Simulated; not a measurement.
# Ru on the Mg site in MgO: how the atoms around it move

Ru on the Mg site in MgO, a crystal with space group Fm3̄m: charge state +2, in a supercell of 54 atoms whose total spin moment was set to 2 μB. The atoms were relaxed with r²SCAN.

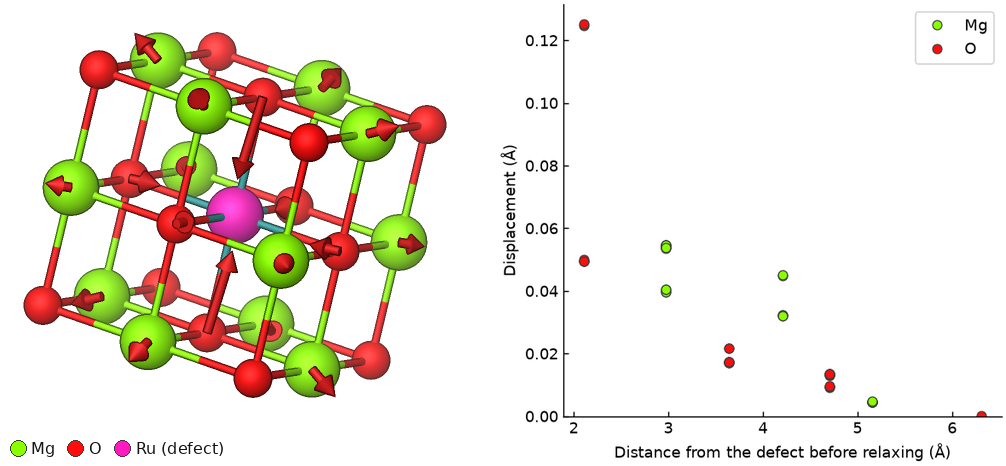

Left: the surroundings of the defect before relaxing, with arrows 12 times as long as the displacements. Right: how far each other atom moves.

The nearest neighbours of the Ru atom are six O. Their distance from it shrinks from 2.10 to 2.03 Å on average. They don't all do so alike: afterwards they lie between 1.98 and 2.05 Å away. The largest displacement of another atom is 0.13 Å; beyond 4.5 Å, half the shortest distance between a defect and its periodic image, no atom moves by more than 0.02 Å.

Measured cost: 3.9 min on 4 threads of Arm Neoverse V2, shared host (relaxation of atoms, r2SCAN, spin-polarised, Mg26RuO27, 54 atoms, charge +2, k-mesh 1×1×1, cutoff 500 eV).
